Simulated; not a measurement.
# Cu(hfac)(C2Me2) (C₉H₇CuF₆O₂): one molecule under many settings, part 2 of 2

Gaussian basis; the settings change from run to run. Earlier steps stand in the parts before.

## Step 5: B97M-V/aug-cc-pVDZ

Options: density fitting with def2-universal-jkfit.

Contents of in.yaml:

```yaml
crystal:
  periodic: [false, false, false]
  atoms:
    - {symbol: Cu, position_ang: [-0.470442, -0.697444, 0.004538]}
    - {symbol: O, position_ang: [1.302572, -0.303035, -0.731558]}
    - {symbol: C, position_ang: [1.826913, 0.847640, -0.623675]}
    - {symbol: C, position_ang: [3.218432, 0.948320, -1.286810]}
    - {symbol: F, position_ang: [4.018407, -0.042659, -0.847252]}
    - {symbol: F, position_ang: [3.834999, 2.124525, -1.035421]}
    - {symbol: F, position_ang: [3.095823, 0.823495, -2.626269]}
    - {symbol: C, position_ang: [1.292696, 2.001192, -0.013526]}
    - {symbol: C, position_ang: [0.008151, 2.042846, 0.567678]}
    - {symbol: C, position_ang: [-0.491980, 3.392202, 1.130363]}
    - {symbol: F, position_ang: [-1.044395, 3.220254, 2.345714]}
    - {symbol: F, position_ang: [-1.435976, 3.904810, 0.309873]}
    - {symbol: F, position_ang: [0.495955, 4.307601, 1.245639]}
    - {symbol: O, position_ang: [-0.842620, 1.106985, 0.671263]}
    - {symbol: H, position_ang: [1.898458, 2.913496, -0.003815]}
    - {symbol: C, position_ang: [-0.976644, -2.585437, -0.229333]}
    - {symbol: C, position_ang: [-0.170792, -3.632119, -0.876614]}
    - {symbol: C, position_ang: [-1.914966, -1.987058, 0.374573]}
    - {symbol: C, position_ang: [-3.190088, -1.719459, 1.058019]}
    - {symbol: H, position_ang: [0.817212, -3.737872, -0.384943]}
    - {symbol: H, position_ang: [-0.691956, -4.611026, -0.832496]}
    - {symbol: H, position_ang: [0.023737, -3.386599, -1.940201]}
    - {symbol: H, position_ang: [-3.759896, -2.660537, 1.205138]}
    - {symbol: H, position_ang: [-3.818623, -1.019802, 0.470464]}
    - {symbol: H, position_ang: [-3.024975, -1.250320, 2.048641]}
basis:
  gaussian: {orbitals: aug-cc-pVDZ, fitting: {mean_field: def2-universal-jkfit}}
hamiltonian: {xc: {name: B97M-V}}
output: {forces: true}
```

Launch:

```
$ dft run in.yaml --threads 2 --pin off --events-out ev --progress --plain --max-ram 31744MiB --backend cuda --devices 0, --max-vram 18GiB
```

What it wrote:

```text
Functional definition: B97M-V
  name "B97M-V"
  cite "Mardirossian & Head-Gordon, J. Chem. Phys. 142, 074111 (2015) doi:10.1063/1.4907719"
  cite "Becke, J. Chem. Phys. 107, 8554 (1997) doi:10.1063/1.475007"
  cite "Vydrov & Van Voorhis, J. Chem. Phys. 133, 244103 (2010) doi:10.1063/1.3521275"
  # Of w^i u^j: cxij and so on, Table III.
  parameter cx00 = 1.000
  parameter cx01 = 1.308
  parameter cx02 = 1.901
  parameter cx10 = 0.416
  parameter cx11 = 3.070
  parameter css00 = 1.000
  parameter css02 = -1.855
  parameter css10 = -5.668
  parameter css32 = -20.497
  parameter css42 = -20.364
  parameter cos00 = 1.000
  parameter cos01 = 1.573
  parameter cos03 = -6.298
  parameter cos10 = 2.535
  parameter cos32 = -6.427
  parameter b = 6.0
  parameter c = 0.01
  gx(w, u) = cx00 + cx01*u + cx02*u^2 + (cx10 + cx11*u)*w
  gss(w, u) = css00 + css02*u^2 + css10*w + (css32*w^3 + css42*w^4)*u^2
  gos(w, u) = cos00 + cos01*u + cos03*u^3 + cos10*w + cos32*w^3*u^2
  exchange = spin_sum(e_x_unif_s*gx(b97_w, b97_u_x))
  correlation = spin_sum(e_c_pw_mod_same_spin*gss(b97_w, b97_u_same))
      + integral(e_c_pw_mod_opposite_spin*gos(b97_w_opposite, b97_u_opposite)) + vv10(b, c)
1681 factors; integrals over basis functions are off by at most 2.5e-1 eV
mean field evaluation 1: about -74451.2537 eV, gradient 1.0e2 eV
mean field evaluation 2: about -74428.5182 eV, gradient 1.4e2 eV
mean field evaluation 4: about -74472.7231 eV, gradient 2.7e1 eV
mean field evaluation 8: about -74473.6729 eV, gradient 4.1e-1 eV
mean field evaluation 16: about -74473.6685 eV, gradient 2.3e-3 eV
mean field -74473.66852721 eV, -2736.8568383094 hartree, gradient 7.6e-6 eV, S^2 0.000000; 0 other end points of the search recorded, 0 dependent functions left out
the calculation of the forces begins
reference -74473.66870624 eV, -2736.8568448884 hartree; 80, 80 occupied and 433, 433 virtual orbitals, 1681 factors
Total energy: -74473.66870624 eV, -2736.8568448884 hartree
Atom 0 at    -0.470442    -0.697444     0.004538 Å, force    -0.103200    -0.170308     0.016001 eV/Å
Atom 1 at     1.302572    -0.303035    -0.731558 Å, force     0.213652     0.578678     0.071732 eV/Å
Atom 2 at     1.826913     0.847640    -0.623675 Å, force    -0.131802    -0.011695     0.048481 eV/Å
Atom 3 at     3.218432     0.948320    -1.286810 Å, force    -0.439015    -0.012057     0.249075 eV/Å
Atom 4 at     4.018407    -0.042659    -0.847252 Å, force    -0.093392     0.232490    -0.152892 eV/Å
Atom 5 at     3.834999     2.124525    -1.035421 Å, force    -0.075369    -0.317081    -0.117056 eV/Å
Atom 6 at     3.095823     0.823495    -2.626269 Å, force     0.116843     0.018610     0.255941 eV/Å
Atom 7 at     1.292696     2.001192    -0.013526 Å, force     0.028830     0.060329    -0.012736 eV/Å
Atom 8 at     0.008151     2.042846     0.567678 Å, force     0.025038    -0.122691    -0.070196 eV/Å
Atom 9 at    -0.491980     3.392202     1.130363 Å, force     0.203558    -0.442860    -0.151706 eV/Å
Atom 10 at    -1.044395     3.220254     2.345714 Å, force     0.091448     0.134246    -0.252352 eV/Å
Atom 11 at    -1.435976     3.904810     0.309873 Å, force     0.160507    -0.034252     0.222371 eV/Å
Atom 12 at     0.495955     4.307601     1.245639 Å, force    -0.306334    -0.156820     0.004173 eV/Å
Atom 13 at    -0.842620     1.106985     0.671263 Å, force     0.449624     0.426135    -0.081294 eV/Å
Atom 14 at     1.898458     2.913496    -0.003815 Å, force    -0.308621    -0.456042    -0.011105 eV/Å
Atom 15 at    -0.976644    -2.585437    -0.229333 Å, force    -0.646156     0.482087     0.434224 eV/Å
Atom 16 at    -0.170792    -3.632119    -0.876614 Å, force     0.238340    -0.204218    -0.168559 eV/Å
Atom 17 at    -1.914966    -1.987058     0.374573 Å, force     0.710176    -0.380922    -0.441095 eV/Å
Atom 18 at    -3.190088    -1.719459     1.058019 Å, force    -0.291534     0.127887     0.161631 eV/Å
Atom 19 at     0.817212    -3.737872    -0.384943 Å, force    -0.472869     0.054764    -0.208083 eV/Å
Atom 20 at    -0.691956    -4.611026    -0.832496 Å, force     0.210867     0.451507    -0.005803 eV/Å
Atom 21 at     0.023737    -3.386599    -1.940201 Å, force    -0.113817    -0.100060     0.496298 eV/Å
Atom 22 at    -3.759896    -2.660537     1.205138 Å, force     0.278046     0.406905    -0.079284 eV/Å
Atom 23 at    -3.818623    -1.019802     0.470464 Å, force     0.310808    -0.331410     0.253090 eV/Å
Atom 24 at    -3.024975    -1.250320     2.048641 Å, force    -0.055626    -0.233223    -0.460854 eV/Å
Dipole moment:    -0.504950    -0.831941     0.058039 e Å
```

Run time: 8 s. Hardware: 1 × H100 (card shared with other runs) with 2 threads of AMD EPYC 7R13, shared host; peak host memory 1.2 GiB.

Largest force 0.919 eV/Å, dipole 4.68 D.

## Step 6: The runs in one table

```csv
level,charge,multiplicity,geometry,functions,energy (eV),time
revPBE/def2-mTZVPP,0,3,relaxed,431,-74480.682,11 s
HSE06/cc-pVDZ,0,1,relaxed,316,-74448.537,4.6 s
r2SCANh/def2-TZVPP,0,1,"relaxed, point charge",689,-74480.982,8.5 s
B97M-V/aug-cc-pVDZ,0,1,relaxed,513,-74473.669,8 s
```

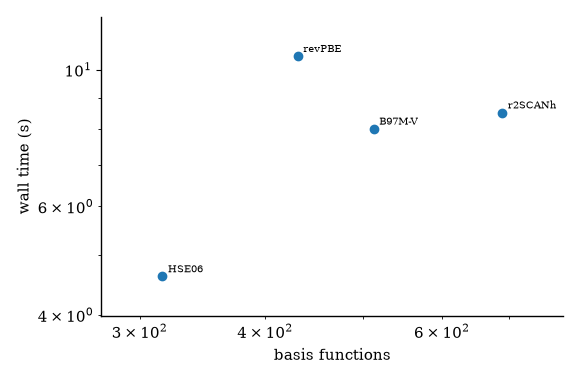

Wall time against the number of basis functions (shared host).

## Step 7: Summary of results

The summary covers parts 1 to 2.

| quantity | value |
| --- | --- |
| runs | 4 |
| quickest | HSE06/cc-pVDZ, 4.6 s |
| slowest | revPBE/def2-mTZVPP, 11 s |
| spread of total energies, same state and geometry | 25.1 eV |
| dipole, same state and geometry | 4.53 to 4.68 D |

revPBE/def2-mTZVPP took 2 times as long as HSE06/cc-pVDZ. The jobs differ in tasks and options as well as level. Total energies at one charge and spin differ by 25 eV between levels, so only differences within one level mean anything. At the PBE-D4/def2-SVP geometry and in the same state, runs without warnings or point charges leave forces up to 1.12 eV/Å (HSE06/cc-pVDZ).
